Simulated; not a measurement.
# Molecular dynamics of C3H8BGa (part 1 of 2)

System: C3H8BGa.
Method: RKS r2SCAN/6-31G*.

The geometry comes from this level: PBE0-D4/def2-TZVP. Figures and captions count atoms from 1; the log counts them from 0 in places.

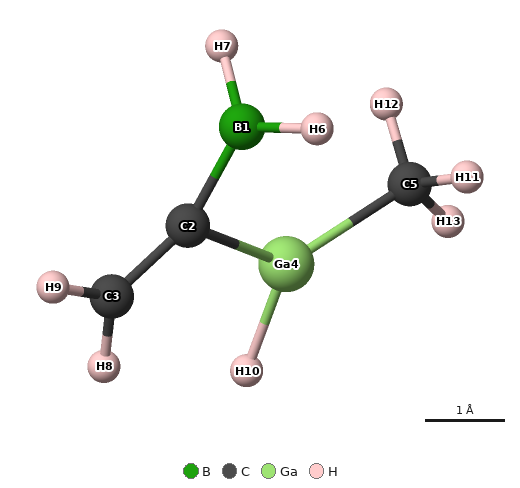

*The input geometry (ball-and-stick view, seen at a tilt; atoms are numbered from 1 in the order of the input). Sticks mark near contacts.*

Bond lengths as drawn: B–C 1.48 Å, B–H 1.20 Å, C–C 1.33 Å, C–Ga 1.96 to 2.04 Å, C–H 1.09 Å and Ga–H 1.57 Å.

## Input file
```yaml
crystal:
  periodic: [false, false, false]
  atoms:
    - {symbol: B, position_ang: [-0.690602, -0.336227, 1.482439]}
    - {symbol: C, position_ang: [0.377283, -1.022892, 0.730102]}
    - {symbol: C, position_ang: [1.276895, -1.990101, 0.598810]}
    - {symbol: Ga, position_ang: [0.362633, 0.240676, -0.873217]}
    - {symbol: C, position_ang: [-0.782624, 1.813960, -1.121111]}
    - {symbol: H, position_ang: [-0.429410, 0.605934, 2.180128]}
    - {symbol: H, position_ang: [-1.844220, -0.585168, 1.258942]}
    - {symbol: H, position_ang: [1.922642, -2.085383, -0.270516]}
    - {symbol: H, position_ang: [1.407965, -2.744025, 1.373126]}
    - {symbol: H, position_ang: [1.442650, -0.257994, -1.900393]}
    - {symbol: H, position_ang: [-0.608088, 2.531094, -0.314524]}
    - {symbol: H, position_ang: [-1.834963, 1.523192, -1.067292]}
    - {symbol: H, position_ang: [-0.600169, 2.306934, -2.076484]}
basis:
  gaussian: {orbitals: "6-31G*"}
hamiltonian: {xc: {name: r2SCAN}}
md: {timestep: 2 fs, n_steps: 50, ensemble: nve, temperature: 1000, initial_velocities: maxwell_boltzmann, seed: 94}
```

Machine: 4 threads of AMD EPYC, 23 GiB of memory available, shared host.

Launched with:
```bash
dft run in.yaml --threads 4 --pin off --events-out ev --progress --plain --max-ram 10444MiB
```

## The program's output
```
Functional definition: r2SCAN
  name "r2SCAN"
  cite "Furness, Kaplan, Ning, Perdew & Sun, J. Phys. Chem. Lett. 11, 8208 (2020) doi:10.1021/acs.jpclett.0c02405"
  cite "Furness, Kaplan, Ning, Perdew & Sun, J. Phys. Chem. Lett. 11, 9248 (2020) doi:10.1021/acs.jpclett.0c03077"
  parent r2scan
  parameter k0 = 0.174
  parameter k1 = 0.065
  parameter a1 = 4.9479
  exchange = r2scan_x(k0 = k0, k1 = k1, a1 = a1)
  correlation = r2scan_c
1386 factors; their error is unknown
mean field evaluation 1: about -56273.3984 eV, gradient 6.7e1 eV
mean field evaluation 2: about -56253.6386 eV, gradient 1.1e2 eV
mean field evaluation 4: about -56283.5539 eV, gradient 8.7e0 eV
mean field evaluation 8: about -56283.7569 eV, gradient 2.9e-1 eV
mean field evaluation 16: about -56283.6930 eV, gradient 6.2e-4 eV
mean field -56283.69299390 eV, -2068.3875670687 hartree, gradient 2.9e-5 eV, S^2 0.000000; 0 other end points of the search recorded, 0 dependent functions left out
the calculation of the forces begins
reference -56283.69300716 eV, -2068.3875675557 hartree; 31, 31 occupied and 80, 80 virtual orbitals, 1386 factors
md step     0: t =     0.00 fs  T =  1000.0 K  F+E_penalty+E_count = -56283.69299390 eV  E_kin = 1.421860 eV  conserved = -56282.27113392 eV  (31 SCF iters)
these checks for a lower state are left out or cut short: starts, cluster_reference, orbital_swaps, neighbouring_geometries, increment
1386 factors; their error is unknown
mean field -56283.14690841 eV, -2068.3674987970 hartree, gradient 2.0e-5 eV, S^2 0.000000; 0 other end points of the search recorded, 0 dependent functions left out
the calculation of the forces begins
reference -56283.14692178 eV, -2068.3674992884 hartree; 31, 31 occupied and 80, 80 virtual orbitals, 1386 factors
md step     1: t =     2.00 fs  T =   714.9 K  F+E_penalty+E_count = -56283.14690841 eV  E_kin = 1.016461 eV  conserved = -56282.13044706 eV  (30 SCF iters)
[... from here on the SCF iterations and repeated set-up lines of each step are left out, up to the last step ...]
md step     2: t =     4.00 fs  T =   553.9 K  F+E_penalty+E_count = -56282.90416123 eV  E_kin = 0.787585 eV  conserved = -56282.11657627 eV  (30 SCF iters)
md step     3: t =     6.00 fs  T =   642.6 K  F+E_penalty+E_count = -56283.16077718 eV  E_kin = 0.913664 eV  conserved = -56282.24711321 eV  (30 SCF iters)
md step     4: t =     8.00 fs  T =   383.8 K  F+E_penalty+E_count = -56282.57458093 eV  E_kin = 0.545714 eV  conserved = -56282.02886664 eV  (32 SCF iters)
md step     5: t =    10.00 fs  T =   566.5 K  F+E_penalty+E_count = -56283.05275136 eV  E_kin = 0.805431 eV  conserved = -56282.24731986 eV  (31 SCF iters)
md step     6: t =    12.00 fs  T =   387.5 K  F+E_penalty+E_count = -56282.69383146 eV  E_kin = 0.550975 eV  conserved = -56282.14285654 eV  (31 SCF iters)
md step     7: t =    14.00 fs  T =   265.5 K  F+E_penalty+E_count = -56282.48975272 eV  E_kin = 0.377476 eV  conserved = -56282.11227627 eV  (31 SCF iters)
md step     8: t =    16.00 fs  T =   442.4 K  F+E_penalty+E_count = -56282.86384182 eV  E_kin = 0.628978 eV  conserved = -56282.23486335 eV  (32 SCF iters)
md step     9: t =    18.00 fs  T =   268.9 K  F+E_penalty+E_count = -56282.44822831 eV  E_kin = 0.382408 eV  conserved = -56282.06581985 eV  (33 SCF iters)
md step    10: t =    20.00 fs  T =   463.4 K  F+E_penalty+E_count = -56282.89146394 eV  E_kin = 0.658902 eV  conserved = -56282.23256239 eV  (31 SCF iters)
md step    11: t =    22.00 fs  T =   462.3 K  F+E_penalty+E_count = -56282.82763952 eV  E_kin = 0.657256 eV  conserved = -56282.17038382 eV  (30 SCF iters)
md step    12: t =    24.00 fs  T =   397.8 K  F+E_penalty+E_count = -56282.69209608 eV  E_kin = 0.565651 eV  conserved = -56282.12644470 eV  (31 SCF iters)
md step    13: t =    26.00 fs  T =   593.6 K  F+E_penalty+E_count = -56283.07544652 eV  E_kin = 0.844020 eV  conserved = -56282.23142638 eV  (31 SCF iters)
md step    14: t =    28.00 fs  T =   451.8 K  F+E_penalty+E_count = -56282.75392387 eV  E_kin = 0.642438 eV  conserved = -56282.11148554 eV  (32 SCF iters)
md step    15: t =    30.00 fs  T =   538.3 K  F+E_penalty+E_count = -56282.97705971 eV  E_kin = 0.765417 eV  conserved = -56282.21164237 eV  (32 SCF iters)
md step    16: t =    32.00 fs  T =   557.3 K  F+E_penalty+E_count = -56282.99098312 eV  E_kin = 0.792431 eV  conserved = -56282.19855236 eV  (31 SCF iters)
md step    17: t =    34.00 fs  T =   440.2 K  F+E_penalty+E_count = -56282.75983894 eV  E_kin = 0.625901 eV  conserved = -56282.13393819 eV  (31 SCF iters)
md step    18: t =    36.00 fs  T =   597.8 K  F+E_penalty+E_count = -56283.07300728 eV  E_kin = 0.850057 eV  conserved = -56282.22295050 eV  (33 SCF iters)
md step    19: t =    38.00 fs  T =   497.3 K  F+E_penalty+E_count = -56282.86041909 eV  E_kin = 0.707150 eV  conserved = -56282.15326908 eV  (31 SCF iters)
md step    20: t =    40.00 fs  T =   511.2 K  F+E_penalty+E_count = -56282.91332073 eV  E_kin = 0.726915 eV  conserved = -56282.18640588 eV  (32 SCF iters)
md step    21: t =    42.00 fs  T =   591.3 K  F+E_penalty+E_count = -56283.07222286 eV  E_kin = 0.840677 eV  conserved = -56282.23154579 eV  (30 SCF iters)
md step    22: t =    44.00 fs  T =   425.6 K  F+E_penalty+E_count = -56282.75734195 eV  E_kin = 0.605187 eV  conserved = -56282.15215541 eV  (31 SCF iters)
md step    23: t =    46.00 fs  T =   467.5 K  F+E_penalty+E_count = -56282.87802364 eV  E_kin = 0.664649 eV  conserved = -56282.21337481 eV  (32 SCF iters)
md step    24: t =    48.00 fs  T =   388.9 K  F+E_penalty+E_count = -56282.73169976 eV  E_kin = 0.552945 eV  conserved = -56282.17875452 eV  (30 SCF iters)
md step    25: t =    50.00 fs  T =   376.1 K  F+E_penalty+E_count = -56282.72940438 eV  E_kin = 0.534719 eV  conserved = -56282.19468509 eV  (31 SCF iters)
md step    26: t =    52.00 fs  T =   504.9 K  F+E_penalty+E_count = -56282.94565828 eV  E_kin = 0.717926 eV  conserved = -56282.22773263 eV  (31 SCF iters)
md step    27: t =    54.00 fs  T =   500.5 K  F+E_penalty+E_count = -56282.88857170 eV  E_kin = 0.711708 eV  conserved = -56282.17686402 eV  (31 SCF iters)
md step    28: t =    56.00 fs  T =   590.5 K  F+E_penalty+E_count = -56283.05512915 eV  E_kin = 0.839649 eV  conserved = -56282.21548030 eV  (31 SCF iters)
md step    29: t =    58.00 fs  T =   562.8 K  F+E_penalty+E_count = -56282.99698112 eV  E_kin = 0.800248 eV  conserved = -56282.19673327 eV  (30 SCF iters)
md step    30: t =    60.00 fs  T =   511.6 K  F+E_penalty+E_count = -56282.95092136 eV  E_kin = 0.727369 eV  conserved = -56282.22355225 eV  (32 SCF iters)
md step    31: t =    62.00 fs  T =   511.9 K  F+E_penalty+E_count = -56282.93781447 eV  E_kin = 0.727850 eV  conserved = -56282.20996427 eV  (30 SCF iters)
md step    32: t =    64.00 fs  T =   460.2 K  F+E_penalty+E_count = -56282.83820668 eV  E_kin = 0.654299 eV  conserved = -56282.18390809 eV  (32 SCF iters)
md step    33: t =    66.00 fs  T =   486.4 K  F+E_penalty+E_count = -56282.89496121 eV  E_kin = 0.691531 eV  conserved = -56282.20343038 eV  (31 SCF iters)
md step    34: t =    68.00 fs  T =   493.7 K  F+E_penalty+E_count = -56282.90538191 eV  E_kin = 0.701924 eV  conserved = -56282.20345794 eV  (32 SCF iters)
md step    35: t =    70.00 fs  T =   435.4 K  F+E_penalty+E_count = -56282.85623210 eV  E_kin = 0.619091 eV  conserved = -56282.23714118 eV  (31 SCF iters)
md step    36: t =    72.00 fs  T =   340.6 K  F+E_penalty+E_count = -56282.64168343 eV  E_kin = 0.484321 eV  conserved = -56282.15736215 eV  (31 SCF iters)
md step    37: t =    74.00 fs  T =   373.4 K  F+E_penalty+E_count = -56282.72495812 eV  E_kin = 0.530890 eV  conserved = -56282.19406784 eV  (31 SCF iters)
md step    38: t =    76.00 fs  T =   406.8 K  F+E_penalty+E_count = -56282.76288554 eV  E_kin = 0.578482 eV  conserved = -56282.18440377 eV  (31 SCF iters)
md step    39: t =    78.00 fs  T =   455.4 K  F+E_penalty+E_count = -56282.83283302 eV  E_kin = 0.647460 eV  conserved = -56282.18537294 eV  (30 SCF iters)
md step    40: t =    80.00 fs  T =   543.7 K  F+E_penalty+E_count = -56282.99801359 eV  E_kin = 0.773080 eV  conserved = -56282.22493329 eV  (29 SCF iters)
md step    41: t =    82.00 fs  T =   519.2 K  F+E_penalty+E_count = -56282.87789003 eV  E_kin = 0.738216 eV  conserved = -56282.13967403 eV  (32 SCF iters)
md step    42: t =    84.00 fs  T =   551.6 K  F+E_penalty+E_count = -56282.97510313 eV  E_kin = 0.784328 eV  conserved = -56282.19077494 eV  (30 SCF iters)
md step    43: t =    86.00 fs  T =   580.8 K  F+E_penalty+E_count = -56283.00534493 eV  E_kin = 0.825846 eV  conserved = -56282.17949923 eV  (30 SCF iters)
md step    44: t =    88.00 fs  T =   573.7 K  F+E_penalty+E_count = -56282.99507051 eV  E_kin = 0.815677 eV  conserved = -56282.17939355 eV  (30 SCF iters)
md step    45: t =    90.00 fs  T =   651.7 K  F+E_penalty+E_count = -56283.11889909 eV  E_kin = 0.926645 eV  conserved = -56282.19225369 eV  (29 SCF iters)
md step    46: t =    92.00 fs  T =   626.7 K  F+E_penalty+E_count = -56283.04189599 eV  E_kin = 0.891027 eV  conserved = -56282.15086850 eV  (30 SCF iters)
md step    47: t =    94.00 fs  T =   556.3 K  F+E_penalty+E_count = -56282.97984056 eV  E_kin = 0.790959 eV  conserved = -56282.18888168 eV  (31 SCF iters)
md step    48: t =    96.00 fs  T =   496.0 K  F+E_penalty+E_count = -56282.88133870 eV  E_kin = 0.705190 eV  conserved = -56282.17614894 eV  (30 SCF iters)
md step    49: t =    98.00 fs  T =   376.0 K  F+E_penalty+E_count = -56282.71194384 eV  E_kin = 0.534616 eV  conserved = -56282.17732797 eV  (31 SCF iters)
these checks for a lower state are left out or cut short: starts, cluster_reference, orbital_swaps, neighbouring_geometries, increment
1386 factors; their error is unknown
mean field -56282.71865475 eV, -2068.3517607651 hartree, gradient 8.8e-6 eV, S^2 0.000000; 0 other end points of the search recorded, 0 dependent functions left out
the calculation of the forces begins
reference -56282.71866775 eV, -2068.3517612430 hartree; 31, 31 occupied and 80, 80 virtual orbitals, 1386 factors
1386 factors; their error is unknown
mean field evaluation 416: about -56282.7187 eV, gradient 1.3e-5 eV
mean field -56282.71865475 eV, -2068.3517607651 hartree, gradient 1.3e-5 eV, S^2 0.000000; 1 other end points of the search recorded, 0 dependent functions left out
the calculation of the forces begins
reference -56282.71866775 eV, -2068.3517612430 hartree; 31, 31 occupied and 80, 80 virtual orbitals, 1386 factors
md step    50: t =   100.00 fs  T =   397.8 K  F+E_penalty+E_count = -56282.71865475 eV  E_kin = 0.565583 eV  conserved = -56282.15307211 eV  (31 SCF iters)
```

Time and hardware: the run behind this (13 atoms in its input) took 1.7 min (wall time) on 4 threads of AMD EPYC 7B13. The machine was shared, so the time is rough. The program was a development build.
